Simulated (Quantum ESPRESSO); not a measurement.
# BN: band edges, effective masses and transport

Aim: where do the bands of BN have their extrema, how heavy are electrons and holes, and what Seebeck coefficient follows?

Program: Quantum ESPRESSO 7.5. Level of theory: DFT LDA, scalar-relativistic, plane waves, GBRV ultrasoft pseudopotentials. Results are calculated unless marked as measured.

## 1. Set-up

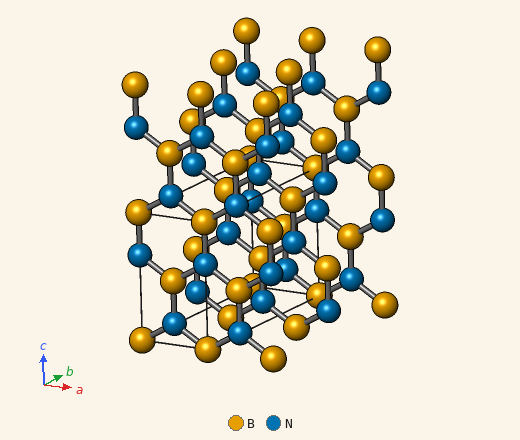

The cell as given, slightly off an axis (boron orange, nitrogen blue). 2×1×2 cells are drawn. This picture shows the conventional cell, with its axes. Some periodic images of atoms are drawn too.

## 2. A first look on a coarse mesh

A cheap first run: it tells metal from semiconductor and sets the mesh and the occupations of what follows.

The input, probe.in:

```
&control
   calculation = 'scf'
   prefix = 'x'
   outdir = './tmp'
   pseudo_dir = './pseudo'
   tprnfor = .true.
   tstress = .true.
   verbosity = 'high'
/
&system
   ibrav = 0
   nat = 2
   ntyp = 2
   ecutwfc = 45.0
   ecutrho = 270.0
   occupations = 'smearing'
   smearing = 'gaussian'
   degauss = 0.01
/
&electrons
   conv_thr = 1.0d-07
   mixing_beta = 0.7
   electron_maxstep = 100
/
ATOMIC_SPECIES
 B      10.8100  B.upf
 N      14.0070  N.upf
CELL_PARAMETERS angstrom
     0.000000000    3.495316000    2.166091000
     1.251632000    0.000000000    2.166091000
     1.251632000    3.495316000    0.000000000
ATOMIC_POSITIONS crystal
 B      0.000049000   0.000049000   0.999951000
 N      0.666651000   0.666651000   0.333349000
K_POINTS automatic
 8 8 8 0 0 0
```

The run is started by

```
$ OMP_NUM_THREADS=1 mpirun -n 4 pw.x -nk 4 -in probe.in > probe.out
```

What it wrote:

```text
Program PWSCF v.7.5

     This program is part of the open-source Quantum ESPRESSO suite
     for quantum simulation of materials; please cite
         "P. Giannozzi et al., J. Phys.:Condens. Matter 21 395502 (2009);
         "P. Giannozzi et al., J. Phys.:Condens. Matter 29 465901 (2017);
         "P. Giannozzi et al., J. Chem. Phys. 152 154105 (2020);
     in publications or presentations arising from this work. More details at

     Message from routine setup:
     using ibrav=0 with symmetry is DISCOURAGED, use correct ibrav instead

     G-vector sticks info
     --------------------
     sticks:   dense  smooth     PW     G-vecs:    dense   smooth      PW
     Sum         711     463    171                 9671     5183    1137

     Using Slab Decomposition

     bravais-lattice index     =            0
     lattice parameter (alat)  =       7.7707  a.u.
     unit-cell volume          =     127.8988 (a.u.)^3
     number of atoms/cell      =            2
     number of atomic types    =            2
     number of electrons       =         8.00
     number of Kohn-Sham states=            8
     kinetic-energy cutoff     =      45.0000  Ry
     charge density cutoff     =     270.0000  Ry
     scf convergence threshold =      1.0E-07
     mixing beta               =       0.7000
     number of iterations used =            8  plain     mixing
     Exchange-correlation= SLA  PZ   NOGX NOGC
                           (   1   1   0   0   0   0   0)

     celldm(1)=   7.770701  celldm(2)=   0.000000  celldm(3)=   0.000000
     celldm(4)=   0.000000  celldm(5)=   0.000000  celldm(6)=   0.000000

     crystal axes: (cart. coord. in units of alat)
               a(1) = (   0.000000   0.850012   0.526763 )
               a(2) = (   0.304379   0.000000   0.526763 )
               a(3) = (   0.304379   0.850012   0.000000 )

     reciprocal axes: (cart. coord. in units 2 pi/alat)
               b(1) = ( -1.642686  0.588227  0.949193 )
               b(2) = (  1.642686 -0.588227  0.949193 )
               b(3) = (  1.642686  0.588227 -0.949193 )

     PseudoPot. # 1 for B  read from file:
     ./pseudo/B.upf
     Pseudo is Ultrasoft + core correction, Zval =  3.0
     Using radial grid of  781 points,  4 beta functions with:
                l(1) =   0
                l(2) =   0
                l(3) =   1
                l(4) =   1
     Q(r) pseudized with  8 coefficients,  rinner =    1.100   1.100   1.100

     PseudoPot. # 2 for N  read from file:
     ./pseudo/N.upf
     Pseudo is Ultrasoft + core correction, Zval =  5.0
     Using radial grid of  729 points,  4 beta functions with:
                l(1) =   0
                l(2) =   0
                l(3) =   1
                l(4) =   1
     Q(r) pseudized with  8 coefficients,  rinner =    0.900   0.900   0.900

     atomic species   valence    mass     pseudopotential
     B                 3.00    10.81000     B ( 1.00)
     N                 5.00    14.00700     N ( 1.00)

      4 Sym. Ops. (no inversion) found

                                    s                        frac. trans.

      isym =  1     identity

 cryst.   s( 1) = (     1          0          0      )
                  (     0          1          0      )
                  (     0          0          1      )

 cart.    s( 1) = (  1.0000000  0.0000000  0.0000000 )
                  (  0.0000000  1.0000000  0.0000000 )
                  (  0.0000000  0.0000000  1.0000000 )

      isym =  2     180 deg rotation - cart. axis [0,0,1]

 cryst.   s( 2) = (     0          1         -1      )
                  (     1          0         -1      )
                  (     0          0         -1      )

 cart.    s( 2) = ( -1.0000000 -0.0000000  0.0000000 )
                  ( -0.0000000 -1.0000000  0.0000000 )
                  ( -0.0000000 -0.0000000  1.0000000 )

      isym =  3     inv. 180 deg rotation - cart. axis [0,1,0]

 cryst.   s( 3) = (     0          1         -1      )
                  (     0          1          0      )
                  (    -1          1          0      )

 cart.    s( 3) = (  1.0000000 -0.0000000  0.0000000 )
                  (  0.0000000 -1.0000000  0.0000000 )
                  (  0.0000000 -0.0000000  1.0000000 )

      isym =  4     inv. 180 deg rotation - cart. axis [1,0,0]

 cryst.   s( 4) = (     1          0          0      )
                  (     1          0         -1      )
                  (     1         -1          0      )

 cart.    s( 4) = ( -1.0000000  0.0000000  0.0000000 )
                  ( -0.0000000  1.0000000  0.0000000 )
                  ( -0.0000000  0.0000000  1.0000000 )

   Cartesian axes

     site n.     atom                  positions (alat units)
         1        B      tau(   1) = (   0.3043795   0.8500121   0.0000516  )
         2        N      tau(   2) = (   0.3043795   0.8500121   0.7023343  )

   Crystallographic axes

     site n.     atom                  positions (cryst. coord.)
         1        B      tau(   1) = (  0.0000490  0.0000490  0.9999510  )
         2        N      tau(   2) = (  0.6666510  0.6666510  0.3333490  )

     number of k points=    95  Gaussian smearing, width (Ry)=  0.0100
                       cart. coord. in units 2pi/alat
        k(    1) = (   0.0000000   0.0000000   0.0000000), wk =   0.0039062
        k(    2) = (   0.2053358   0.0735284  -0.1186492), wk =   0.0312500
        k(    3) = (   0.4106716   0.1470567  -0.2372983), wk =   0.0312500
        k(    4) = (   0.6160074   0.2205851  -0.3559475), wk =   0.0312500
        k(    5) = (  -0.8213432  -0.2941135   0.4745966), wk =   0.0156250
        k(    6) = (   0.4106716   0.0000000   0.0000000), wk =   0.0078125
        k(    7) = (   0.6160074   0.0735284  -0.1186492), wk =   0.0312500
        k(    8) = (   0.8213432   0.1470567  -0.2372983), wk =   0.0312500
        k(    9) = (  -0.6160074  -0.3676418   0.5932458), wk =   0.0312500
        k(   10) = (  -0.4106716  -0.2941135   0.4745966), wk =   0.0312500
        k(   11) = (  -0.2053358  -0.2205851   0.3559475), wk =   0.0312500
        k(   12) = (   0.0000000  -0.1470567   0.2372983), wk =   0.0156250
        k(   13) = (   0.8213432   0.0000000   0.0000000), wk =   0.0078125
        k(   14) = (   1.0266790   0.0735284  -0.1186492), wk =   0.0312500
        k(   15) = (  -0.4106716  -0.4411702   0.7118949), wk =   0.0312500
        k(   16) = (  -0.2053358  -0.3676418   0.5932458), wk =   0.0312500
[...]
cryst. coord.
[...]
k = 0.4107 0.2941-0.0000 (   655 PWs)   bands (ev):

[...]
k =-0.4107 0.0000 0.4746 (   652 PWs)   bands (ev):

[...]
k = 0.0000 0.0000 0.4746 (   655 PWs)   bands (ev):

[...]
k = 0.0000-0.1471 0.7119 (   656 PWs)   bands (ev):

[...]
k =-1.6427 0.2941 0.0000 (   648 PWs)   bands (ev):

[...]
k =-0.4107 0.5882-0.4746 (   660 PWs)   bands (ev):

[...]
k =-0.2053 0.5147-0.3559 (   642 PWs)   bands (ev):

[...]
k =-1.6427 0.0000 0.4746 (   636 PWs)   bands (ev):

[...]
k =-0.0000 0.4412-0.2373 (   636 PWs)   bands (ev):

[...]
k =-0.0000 0.4412-0.0000 (   632 PWs)   bands (ev):

[...]
k =-1.4374-0.0735 0.8305 (   634 PWs)   bands (ev):

[...]
k =-1.2320-0.0000 0.7119 (   643 PWs)   bands (ev):

[...]
k =-1.2320-0.1471 0.9492 (   643 PWs)   bands (ev):

[...]
k =-1.0267-0.0735 0.8305 (   654 PWs)   bands (ev):

[...]
k =-0.8213 0.0000 0.7119 (   650 PWs)   bands (ev):

[...]
k =-0.8213-0.1471 0.9492 (   658 PWs)   bands (ev):

[...]
k =-0.6160-0.0735 0.8305 (   658 PWs)   bands (ev):

[...]
k =-0.4107 0.0000 0.7119 (   660 PWs)   bands (ev):

[...]
k =-0.0000 0.0000 0.7119 (   652 PWs)   bands (ev):

[...]
k =-0.4107-0.1471 0.9492 (   660 PWs)   bands (ev):

[...]
k =-0.2053-0.0735 0.8305 (   660 PWs)   bands (ev):

[...]
occupation numbers
[...]
k =-1.6427 0.4412 0.0000 (   666 PWs)   bands (ev):

[...]
occupation numbers
[...]
k =-1.6427 0.0000 0.7119 (   636 PWs)   bands (ev):

[...]
occupation numbers
[...]
k = 0.0000-0.5882 0.0000 (   630 PWs)   bands (ev):

[...]
occupation numbers
[...]
k = 0.4107-0.5882 0.0000 (   634 PWs)   bands (ev):

   -12.5369  -0.9407  -0.1769   0.9872  12.7936  15.5794  16.8222  18.1690

     occupation numbers
     1.0000   1.0000   1.0000   1.0000   0.0000   0.0000   0.0000   0.0000

          k = 0.8213-0.5882 0.0000 (   670 PWs)   bands (ev):

   -10.4726  -3.6379  -1.9518   2.3248   9.8072  17.0083  17.7746  18.3215

     occupation numbers
     1.0000   1.0000   1.0000   1.0000   0.0000   0.0000   0.0000   0.0000

          k = 1.2320-0.5882-0.0000 (   652 PWs)   bands (ev):

    -9.9445  -4.3407  -2.5527   4.0724   9.1254  15.9212  17.0701  17.8056

     occupation numbers
     1.0000   1.0000   1.0000   1.0000   0.0000   0.0000   0.0000   0.0000

          k = 0.0000 0.0000-0.9492 (   668 PWs)   bands (ev):

   -10.4373  -5.0069  -0.1874   3.5221   9.6995  13.3773  15.8458  17.4548

     occupation numbers
     1.0000   1.0000   1.0000   1.0000   0.0000   0.0000   0.0000   0.0000

     the Fermi energy is     6.7567 ev

!    total energy              =     -26.73335864 Ry
     estimated scf accuracy    <       0.00000005 Ry
     smearing contrib. (-TS)   =      -0.00000000 Ry
     internal energy E=F+TS    =     -26.73335864 Ry

     The total energy is F=E-TS. E is the sum of the following terms:
     one-electron contribution =     -10.10453160 Ry
     hartree contribution      =       8.98824851 Ry
     xc contribution           =      -8.39753687 Ry
     ewald contribution        =     -17.21953869 Ry

     convergence has been achieved in   6 iterations

     Forces acting on atoms (cartesian axes, Ry/au):

     atom    1 type  1   force =    -0.00000000   -0.00000000    0.00041996
     atom    2 type  2   force =     0.00000000    0.00000000   -0.00041996
     The non-local contrib.  to forces
     atom    1 type  1   force =     0.00000000   -0.00000000    0.00077538
     atom    2 type  2   force =     0.00000000   -0.00000000    0.00030186
     The ionic contribution  to forces
     atom    1 type  1   force =    -0.00000000   -0.00000000    0.00203756
     atom    2 type  2   force =     0.00000000    0.00000000   -0.00203756
     The local contribution  to forces
     atom    1 type  1   force =    -0.00000000    0.00000000   -0.00230453
     atom    2 type  2   force =     0.00000000    0.00000000    0.00131754
     The core correction contribution to forces
     atom    1 type  1   force =     0.00000055    0.00000008   -0.00008667
     atom    2 type  2   force =     0.00000000   -0.00000000    0.00000859
     The Hubbard contrib.    to forces
     atom    1 type  1   force =     0.00000000    0.00000000    0.00000000
     atom    2 type  2   force =     0.00000000    0.00000000    0.00000000
     The SCF correction term to forces
     atom    1 type  1   force =     0.00000000   -0.00000000    0.00000005
     atom    2 type  2   force =    -0.00000000   -0.00000000   -0.00000856

     Total force =     0.000594     Total SCF correction =     0.000009

     Computing stress (Cartesian axis) and pressure

          total   stress  (Ry/bohr**3)                   (kbar)     P=      -34.37
  -0.00031092  -0.00000000  -0.00000000          -45.74       -0.00       -0.00
  -0.00000000  -0.00008211  -0.00000000           -0.00      -12.08       -0.00
   0.00000000  -0.00000000  -0.00030781            0.00       -0.00      -45.28

     kinetic stress (kbar)  11029.89      0.00     -0.00
                                0.00  12200.77     -0.00
                               -0.00     -0.00  11031.15

     local   stress (kbar) -21921.03     -0.00     -0.00
                               -0.00  20087.97     -0.00
                               -0.00     -0.00 -21891.86

     nonloc. stress (kbar)   2436.24     -0.00      0.00
                               -0.00   2378.62      0.00
                                0.00      0.00   2435.98

     hartree stress (kbar)   7973.67      0.00     -0.00
                                0.00  -5595.81      0.00
                               -0.00      0.00   7960.13

     exc-cor stress (kbar)  -1515.70      0.00      0.00
                                0.00  -1515.70      0.00
                                0.00      0.00  -1515.70

     corecor stress (kbar)  -1305.48      0.00     -0.00
                                0.00  -1265.38     -0.00
                               -0.00     -0.00  -1305.50

     ewald   stress (kbar)   3256.68      0.00      0.00
                                0.00 -26302.55      0.00
                                0.00      0.00   3240.51

     hubbard stress (kbar)      0.00      0.00      0.00
                                0.00      0.00      0.00
                                0.00      0.00      0.00

     DFT-D   stress (kbar)      0.00      0.00      0.00
[...]
XDM     stress (kbar)      0.00      0.00      0.00
[...]
dft-nl  stress (kbar)      0.00      0.00      0.00
                                0.00      0.00      0.00
                                0.00      0.00      0.00

     TS-vdW  stress (kbar)      0.00      0.00      0.00
                                0.00      0.00      0.00
                                0.00      0.00      0.00

     MDB     stress (kbar)      0.00      0.00      0.00
                                0.00      0.00      0.00
                                0.00      0.00      0.00

     3D-RISM stress (kbar)      0.00      0.00      0.00
                                0.00      0.00      0.00
                                0.00      0.00      0.00

     Writing all to output data dir ./tmp/x.save/ :
     XML data file, charge density, pseudopotentials, collected wavefunctions

   JOB DONE.
```

It took 3 s on 4 MPI ranks of Intel Xeon Platinum 8488C (Sapphire Rapids), shared host; peak memory 0.08 GiB; 11 s of CPU time.

A gap read on the k-mesh alone can miss the band edges.

Numbers from this step:

| Quantity | Value |
| --- | --- |
| free energy | -363.7259 eV |
| energy per atom | -181.8629 eV |
| volume per atom | 9.476 Å³ |
| pressure | -3.437 GPa |
| gap on the ground-state mesh | 3.617 eV |

The cell starts stretched (-3.4 GPa), and the mesh shows a gap of 3.62 eV.

(Continued in part 2 of 5.)

[Launcher and loader lines and one remark on files are left out of these logs.]

[Logs are printed without paths, hosts, clocks, repeated set-up lines and the standing remarks that a program may print on its own settings, such as how far it seeks lower states.]

[Hosts, paths, dates, database ids (printed as entryN), source tags and the programs' standing remarks are cut or masked in the printed files.]
